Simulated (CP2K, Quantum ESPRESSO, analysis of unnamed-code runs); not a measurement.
# Levels of H_Cl in AgCl (Fm-3m), rung by rung (CP2K)

We place the charge-transition levels of H_Cl in AgCl (Fm-3m) with atom-centred orbitals, then repeat the energies at other levels of method to see what holds. Model: a cell of 64 host atoms with 1 Cl taken out and 1 H put in.

Program: CP2K 2026.2. Level of theory: CP2K Gaussian and plane waves DFT, PBEsol, SR-DZVP basis, GTH potentials; charged supercells in a uniform background, point-charge correction with alignment at far sites; energies and band edges count from a defect-free reference that was run again at each level. Results are calculated unless marked as measured.

### Step 1. Set-up

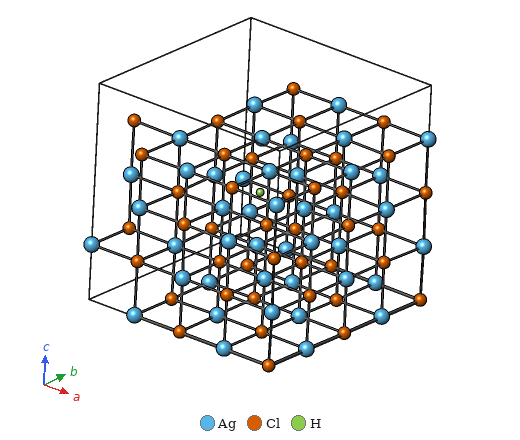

Start, viewed from a free direction; silver blue, chlorine orange, hydrogen green. Some periodic images of atoms are drawn too.

The cell holds 64 atoms: 32 Ag, 31 Cl and 1 H. Its edges and angles: a = 11.091 Å, b = 11.091 Å, c = 11.091 Å, α = 90.0°, β = 90.0°, γ = 90.0°. It derives from AgCl (space group Fm-3m). Nearest the centre at fractional (0.252, 0.501, 0.497): H31 at 0.00 Å, Ag19 at 2.73 Å, Ag28 at 2.74 Å, Ag57 at 2.74 Å, Ag12 at 2.76 Å, Ag25 at 2.76 Å, Ag27 at 2.77 Å, Cl30 at 3.86 Å.

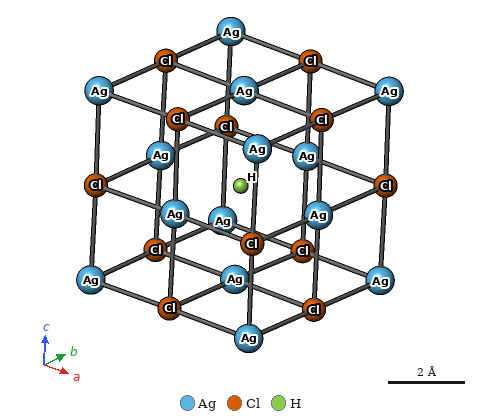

The atoms within 5 Å of the centre.

Known beforehand: the electronic dielectric constant, 5.53, and the static one, 12.62, from a response run on this crystal (DFPT, PBEsol, Quantum ESPRESSO) at that run's own cell.

The cell's shortest repeat is 11.1 Å.

The lattice is that of the generated start and is not relaxed at this level, so the cell is under some stress. The defect cells started from host positions that belonged to a slightly different cell and were relaxed from there (far atoms can keep part of that offset, which is not corrected); the defect-free reference was therefore run again, with its atoms relaxed in this cell from the symmetric sites after random displacements of about 0.02 Å, and all energies, band edges, site potentials and the largest displacements by state count from it. The distances above are those of the first positions.

### Step 2. Band edges

Levels are counted from the valence top, which comes from the defect-free supercell, zone centre alone; the energy of the host comes from the defect-free supercell at the defects' own k-points, so that the host's part of the sampling error cancels.

The reference run again (same program, basis, grids and k-point as the defect cells; input and log not shown here) gives a total energy of -45206.885 eV, 0.169 eV below the mismatched cell, a highest filled level at 3.646 eV and a lowest empty one at 4.294 eV on its own zero.

The gap at this level is 0.65 eV.

Test of the sampling: at the zone centre alone the host's energy lies under 1 meV an atom below its value on a dense mesh of the primitive cell, both taken in plane waves, close enough for the relaxations.

### Step 3. Relaxing each charge state

Each state starts from the atoms near the defect displaced at random, so that no symmetry of the ideal site is imposed. An odd electron count needs spin polarisation, and the total moment is held fixed to keep the state apart from its neighbours in spin. Charge −1 is shown in full.

The input, defect.inp:

```
&GLOBAL
  PROJECT defect
  RUN_TYPE GEO_OPT
  PRINT_LEVEL LOW
&END GLOBAL
&FORCE_EVAL
  METHOD QS
  &DFT
    BASIS_SET_FILE_NAME BASIS_MOLOPT
    POTENTIAL_FILE_NAME GTH_POTENTIALS
    UKS T
    MULTIPLICITY 2
    CHARGE -1
    &MGRID
      CUTOFF 500
      REL_CUTOFF 45
      NGRIDS 5
    &END MGRID
    &QS
      METHOD GPW
      EPS_DEFAULT 1.0E-10
      EXTRAPOLATION USE_PREV_P
    &END QS
    &SCF
      SCF_GUESS ATOMIC
      EPS_SCF 1.0E-5
      MAX_SCF 150
      ADDED_MOS 16 16
      CHOLESKY OFF
      EPS_EIGVAL 1.0E-7
      &DIAGONALIZATION ON
        ALGORITHM STANDARD
      &END DIAGONALIZATION
      &MIXING ON
        METHOD BROYDEN_MIXING
        ALPHA 0.2
        BETA 1.5
        NBUFFER 8
      &END MIXING
      &SMEAR ON
        METHOD FERMI_DIRAC
        ELECTRONIC_TEMPERATURE [K] 116.045
        FIXED_MAGNETIC_MOMENT 1
      &END SMEAR
    &END SCF
    &XC
      &XC_FUNCTIONAL
        &GGA_X_PBE_SOL
        &END GGA_X_PBE_SOL
        &GGA_C_PBE_SOL
        &END GGA_C_PBE_SOL
      &END XC_FUNCTIONAL
    &END XC
    &PRINT
      &KPOINTS ON
      &END KPOINTS
      &MULLIKEN ON
        &EACH
          QS_SCF 0
          GEO_OPT 0
          CELL_OPT 0
          MD 0
        &END EACH
        ADD_LAST NUMERIC
      &END MULLIKEN
      &MO ON
        ENERGIES T
        OCCUPATION_NUMBERS T
        &EACH
          QS_SCF 0
          GEO_OPT 0
          CELL_OPT 0
          MD 0
        &END EACH
        ADD_LAST NUMERIC
      &END MO
      &E_DENSITY_CUBE ON
        STRIDE 2 2 2
        &EACH
          QS_SCF 0
          GEO_OPT 0
          CELL_OPT 0
          MD 0
        &END EACH
        ADD_LAST NUMERIC
      &END E_DENSITY_CUBE
      &V_HARTREE_CUBE ON
        STRIDE 2 2 2
        &EACH
          QS_SCF 0
          GEO_OPT 0
          CELL_OPT 0
          MD 0
        &END EACH
        ADD_LAST NUMERIC
      &END V_HARTREE_CUBE
    &END PRINT
  &END DFT
  &SUBSYS
    &CELL
      A 11.0906520000 0.0000000000 0.0000000000
      B 0.0000000000 11.0906520000 0.0000000000
      C 0.0000000000 0.0000000000 11.0906520000
      PERIODIC XYZ
    &END CELL
    &COORD
      Ag  0.0438229375 0.0180297969 0.0290985938
      Ag  0.0640309375 2.7849077969 2.7644475938
      Ag  2.8136699375 0.0472757969 2.7889425938
      Ag  2.7771179375 2.8090207969 0.0430585938
      Cl  0.0602969375 0.0231147969 2.7912705937
      Cl  0.0313919375 2.7469407969 0.0263825938
      Cl  2.8059409375 0.0480647969 0.0312495938
      Cl  2.8116864856 2.8308391713 2.7664044003
      Ag  0.0294409375 0.0237657969 5.5293245938
      Ag  0.0435299375 2.7709917969 8.2638285938
      Ag  2.7900839375 0.0381287969 8.2860275938
      Ag  2.8236569918 2.7559322886 5.5467291655
      Cl  0.0231669375 0.0149027969 8.2662595938
      Cl  0.0989550131 2.7713219341 5.4793673999
      Cl  2.7739929375 0.0348267969 5.5452265937
      Cl  2.7887991946 2.7407179936 8.2594174966
      Ag  0.0214379375 5.5131997969 0.0409815938
      Ag  0.0274909375 8.2835237969 2.8091945938
      Ag  2.7694882337 5.5571451052 2.8311430913
      Ag  2.7731639375 8.3009027969 0.0399725938
      Cl  -0.0262542820 5.5514224895 2.8215564363
      Cl  0.0244009375 8.2965447969 0.0654285937
      Cl  2.7571619375 5.5468537969 0.0603855938
      Cl  2.8365589112 8.3289218772 2.7655909017
      Ag  0.0016808844 5.4804741881 5.5420070516
      Ag  0.0122979375 8.2705737969 8.3052805938
      Ag  2.7847013190 5.5416106787 8.2331241273
      Ag  2.8110189104 8.3443943815 5.5235229663
      Cl  0.0428701707 5.5780362276 8.2995227693
      Cl  -0.0059571928 8.2546682852 5.5762229797
      H   2.8318202696 5.5873089269 5.4912160494
      Cl  2.7895471148 8.3009916728 8.3323632686
      Ag  5.5391269375 0.0268297969 0.0455345938
      Ag  5.5623519375 2.7819337969 2.7879555938
      Ag  8.3135789375 0.0551277969 2.7623685937
      Ag  8.2733069375 2.7997367969 0.0289195938
      Cl  5.5534249375 0.0344267969 2.7928205938
      Cl  5.5273259375 2.7949757969 0.0479165938
      Cl  8.2738709375 0.0373557969 0.0201745938
      Cl  8.3146649375 2.8002087969 2.7655005937
      Ag  5.5252279375 0.0190527969 5.5376105938
      Ag  5.5451539375 2.7819487969 8.2931535938
      Ag  8.2859159375 0.0399637969 8.2629335938
      Ag  8.3052729375 2.7566427969 5.5266375937
      Cl  5.5503339375 0.0484117969 8.2839775938
      Cl  5.5906137444 2.7705579163 5.5405089441
      Cl  8.2881549375 0.0401547969 5.5159525937
      Cl  8.2997929375 2.8018537969 8.2867165938
      Ag  5.5209869375 5.5330677969 0.0349505938
      Ag  5.5215879375 8.2784517969 2.7911035938
      Ag  8.2563739375 5.5552147969 2.7782015937
      Ag  8.2776049375 8.3009567969 0.0295085938
      Cl  5.5437561320 5.4995075769 2.8231233065
      Cl  5.5286839375 8.2684977969 0.0175565938
      Cl  8.2851099375 5.5569657969 0.0124235938
      Cl  8.2520939375 8.3027407969 2.7895505938
      Ag  5.5186607523 5.4775185480 5.5050211074
      Ag  5.5128079375 8.2808287969 8.2861835938
      Ag  8.2648859375 5.5389977969 8.2766665938
      Ag  8.2929139375 8.2591487969 5.5258105938
      Cl  5.4521131186 5.5260197109 8.2542233352
      Cl  5.5265574657 8.2463012297 5.5880113718
      Cl  8.2754609375 5.4873137969 5.5452835938
      Cl  8.2662439375 8.2750677969 8.2620795938
    &END COORD
    &KIND Ag
      BASIS_SET DZVP-MOLOPT-SR-GTH-q11
      POTENTIAL GTH-PBE-q11
    &END KIND
    &KIND Cl
      BASIS_SET DZVP-MOLOPT-SR-GTH-q7
      POTENTIAL GTH-PBE-q7
    &END KIND
    &KIND H
      BASIS_SET DZVP-MOLOPT-SR-GTH-q1
      POTENTIAL GTH-PBE-q1
    &END KIND
    &PRINT
      &ATOMIC_COORDINATES ON
      &END ATOMIC_COORDINATES
      &CELL ON
      &END CELL
    &END PRINT
  &END SUBSYS
  &PRINT
    &FORCES ON
    &END FORCES
  &END PRINT
&END FORCE_EVAL
&MOTION
  &GEO_OPT
    OPTIMIZER BFGS
    MAX_ITER 80
    MAX_FORCE [eV*angstrom^-1] 0.04
    RMS_FORCE [eV*angstrom^-1] 0.04
    MAX_DR 5.0E-2
    RMS_DR 3.0E-2
  &END GEO_OPT
  &PRINT
    &TRAJECTORY ON
    &END TRAJECTORY
    &CELL ON
    &END CELL
    &FORCES ON
    &END FORCES
    &RESTART OFF
    &END RESTART
    &RESTART_HISTORY OFF
    &END RESTART_HISTORY
  &END PRINT
&END MOTION
```

Started as:

```sh
$ OMP_NUM_THREADS=1 cp2k.psmp -i defect.inp -o defect.out
```

Numbers of over 12 decimals in the logs are rounded to 6 here.

The log of the run:

```text
CP2K| version string:                                       CP2K version 2026.2
 CP2K| Input file name                                                defect.inp

[...]
GLOBAL| Basis set file name                                        BASIS_MOLOPT
 GLOBAL| Potential file name                                      GTH_POTENTIALS
[...]
GLOBAL| Project name                                                     defect
 GLOBAL| Run type                                                        GEO_OPT
[...]
GLOBAL| Total number of message passing processes                             1
 GLOBAL| Number of threads for this process                                    1
[...]
CELL| Volume [angstrom^3]:                                          1364.178608
 CELL| Vector a [angstrom]:      11.091     0.000     0.000   |a| =    11.090652
 CELL| Vector b [angstrom]:       0.000    11.091     0.000   |b| =    11.090652
 CELL| Vector c [angstrom]:       0.000     0.000    11.091   |c| =    11.090652
 CELL| Angle (b,c), alpha [degree]:                                    90.000000
 CELL| Angle (a,c), beta  [degree]:                                    90.000000
 CELL| Angle (a,b), gamma [degree]:                                    90.000000
 CELL| Numerically orthorhombic:                                             YES
 CELL| Periodicity                                                           XYZ

[...]
TOTAL NUMBERS AND MAXIMUM NUMBERS

  Total number of            - Atomic kinds:                                   3
                             - Atoms:                                         64
                             - Shell sets:                                    64
                             - Shells:                                       382
                             - Primitive Cartesian functions:                289
                             - Cartesian basis functions:                   1399
                             - Spherical basis functions:                   1208

  Maximum angular momentum of- Orbital basis functions:                        3
                             - Local part of the GTH pseudopotential:          2
                             - Non-local part of the GTH pseudopotential:      4

 MODULE QUICKSTEP: ATOMIC COORDINATES IN ANGSTROM

   Atom Kind Element         X             Y             Z       Z(eff)     Mass
[... as in the input ...]

 SCF PARAMETERS         Density guess:                                    ATOMIC
                        --------------------------------------------------------
                        max_scf:                                             150
                        max_scf_history:                                       0
                        max_diis:                                              4
                        --------------------------------------------------------
                        eps_scf:                                        1.00E-05
                        eps_scf_history:                                0.00E+00
                        eps_diis:                                       1.00E-01
                        eps_eigval:                                     1.00E-07
                        --------------------------------------------------------
                        level_shift [a.u.]:                             0.000000
                        added MOs                                        16   16
                        --------------------------------------------------------
                        Mixing method:                            BROYDEN_MIXING
                                                charge density mixing in g-space
                        --------------------------------------------------------
                        Smear method:                                FERMI_DIRAC
                        Electronic temperature [K]:                        116.0
                        Electronic temperature [a.u.]:                  3.67E-04
                        Accuracy threshold:                             1.00E-10
                        Fixed magnetic moment set to:                        1.0
                        --------------------------------------------------------
                        No outer SCF

 BFGS| Use rational function optimization for step estimation:                NO
 BFGS| Use model Hessian for initial guess:                                  YES
 BFGS| Restart Hessian:                                                       NO
 BFGS| Trust radius:                                                       0.472

[...]
***                     STARTING GEOMETRY OPTIMIZATION                      ***
 ***                                   BFGS                                  ***
[...]
Extrapolation method: initial_guess

 Spin 1

 Number of electrons:                                                        286
 Number of occupied orbitals:                                                286
 Number of molecular orbitals:                                               302

 Spin 2

 Number of electrons:                                                        285
 Number of occupied orbitals:                                                285
[...]
***                    GEOMETRY OPTIMIZATION COMPLETED                      ***
[...]
write_final_structure: Optimization converged, writing XYZ file gladly:
  defect-FINAL-1_12.xyz

 write_final_structure: Optimization converged, writing CIF file gladly:
  defect-FINAL-1_12.cif

 write_final_structure: Done!

                    Reevaluating energy at the minimum

 Extrapolation method: previous_p

 Spin 1

 Number of electrons:                                                        286
 Number of occupied orbitals:                                                286
 Number of molecular orbitals:                                               302

 Spin 2

 Number of electrons:                                                        285
 Number of occupied orbitals:                                                285
 Number of molecular orbitals:                                               301

 Number of orbital functions:                                               1208
 Number of independent orbital functions:                                   1208

 SCF WAVEFUNCTION OPTIMIZATION

  Step     Update method    Convergence         Total energy    Change
  ------------------------------------------------------------------------------
     1 Broy./Diag. 0.20E+00     0.00001836     -1646.7711189981 -1.65E+03
     2 Broy./Diag. 0.20E+00     0.00000246     -1646.7710782171  4.08E-05

  *** SCF run converged in     2 steps ***

  Electronic density on regular grids:       -570.9999999976        0.0000000024
  Core density on regular grids:              569.9999999310       -0.0000000690
  Total charge density on r-space grids:       -1.0000000666
  Total charge density g-space grids:          -1.0000000666

  Overlap energy of the core charge distribution:               4.17268e-09
  Self energy of the core charge distribution:              -2962.802247
  Core Hamiltonian energy:                                    893.253516
  Hartree energy:                                             696.034706
  Exchange-correlation energy:                               -273.257054
  Electronic entropic energy:                                  -0.000000
  Fermi energy:                                                 0.177511

  Total energy:                                             -1646.771078
  Total energy (extrapolated to T->0):                      -1646.771078

 MO| ALPHA EIGENVALUES AND OCCUPATION NUMBERS
 MO|
 MO|  Index      Eigenvalue [a.u.]        Eigenvalue [eV]             Occupation
 [... lower levels ...]
 MO|    277               0.127173               3.460544               1.000000
 MO|    278               0.128631               3.500237               1.000000
 MO|    279               0.128829               3.505614               1.000000
 MO|    280               0.128838               3.505861               1.000000
 MO|    281               0.129469               3.523020               1.000000
 MO|    282               0.129485               3.523470               1.000000
 MO|    283               0.129681               3.528789               1.000000
 MO|    284               0.129855               3.533536               1.000000
 MO|    285               0.129882               3.534261               1.000000
 MO|    286               0.162723               4.427928               1.000000
[...]
MO| Sum:                                                             286.000000
 MO| E(Fermi):            0.202193 a.u.          5.501957 eV
 MO| Band gap:            0.051254 a.u.          1.394700 eV

 MO| BETA EIGENVALUES AND OCCUPATION NUMBERS
 MO|
 MO|  Index      Eigenvalue [a.u.]        Eigenvalue [eV]             Occupation
 [... lower levels ...]
[...]
MO|    297               0.260522               7.089152               0.000000
 MO|    298               0.262716               7.148853               0.000000
 MO|    299               0.279761               7.612677               0.000000
 MO|    300               0.279810               7.614012               0.000000
 MO|    301               0.280171               7.623833               0.000000
 MO| Sum:                                                             285.000000
 MO| E(Fermi):            0.152828 a.u.          4.158672 eV
 MO| Band gap:            0.034310 a.u.          0.933625 eV

  Integrated spin density:                                          1.0000000000
  Integrated absolute spin density:                                 1.1042983002

 The sum of alpha and beta density is written in Cube    file format to the file:

 defect-ELECTRON_DENSITY-1_12.cube

 The spin density is written in Cube    file format to the file:

 defect-SPIN_DENSITY-1_12.cube

 !-----------------------------------------------------------------------------!
                     Mulliken Population Analysis

 #  Atom  Element  Kind  Atomic population (alpha,beta) Net charge  Spin moment
       1     Ag       1         5.407335     5.370369     0.222296     0.036966
       2     Ag       1         5.423473     5.374977     0.201550     0.048496
       3     Ag       1         5.411471     5.380503     0.208025     0.030968
       4     Ag       1         5.410783     5.380240     0.208976     0.030543
       5     Cl       2         3.618396     3.624991    -0.243387    -0.006595
       6     Cl       2         3.618414     3.624899    -0.243312    -0.006485
       7     Cl       2         3.615653     3.621080    -0.236733    -0.005428
       8     Cl       2         3.612714     3.616400    -0.229114    -0.003685
       9     Ag       1         5.413469     5.382864     0.203667     0.030606
      10     Ag       1         5.424027     5.375673     0.200300     0.048354
[...]
60     Ag       1         5.411510     5.381360     0.207130     0.030150
      61     Cl       2         3.613460     3.616581    -0.230041    -0.003121
      62     Cl       2         3.613100     3.615934    -0.229034    -0.002834
      63     Cl       2         3.612454     3.618848    -0.231302    -0.006395
      64     Cl       2         3.618370     3.624966    -0.243336    -0.006596
 # Total charge and spin      286.000000   285.000000    -1.000000     1.000000

 !-----------------------------------------------------------------------------!

 ENERGY| Total FORCE_EVAL ( QS ) energy [hartree]          -1646.771078
```

Run time: 72 min. Hardware: 1 thread of Arm Neoverse V2, shared host; peak memory 4 GiB.

The trajectory file begins after the first move, so step 0 below is not the start; the moves count from the displaced start. The last entry is the final structure solved once more.

[end of part 1 of 2]

[Logs are printed without paths, hosts, clocks, repeated set-up lines and the standing remarks that a program may print on its own settings, such as how far it seeks lower states.]

[Hosts, paths, dates, database ids (printed as entryN), source tags and the programs' standing remarks are cut or masked in the printed files.]

[For some hosts the program warned that the k-mesh of the response run may be too coarse for force constants and the static dielectric constant; such warnings are not shown here.]

[Charge tables in the logs are Mulliken or Hirshfeld populations, whose sizes and signs can differ; where basis functions stand at a vacancy, SIESTA counts their charge against the missing atom's valence.]

[In relaxation paths of CP2K, step 0 can be the structure after the first move, since the trajectory file begins there, and the last row can be the final structure solved once more.]

[This study's Quantum ESPRESSO runs used version 7.5.]
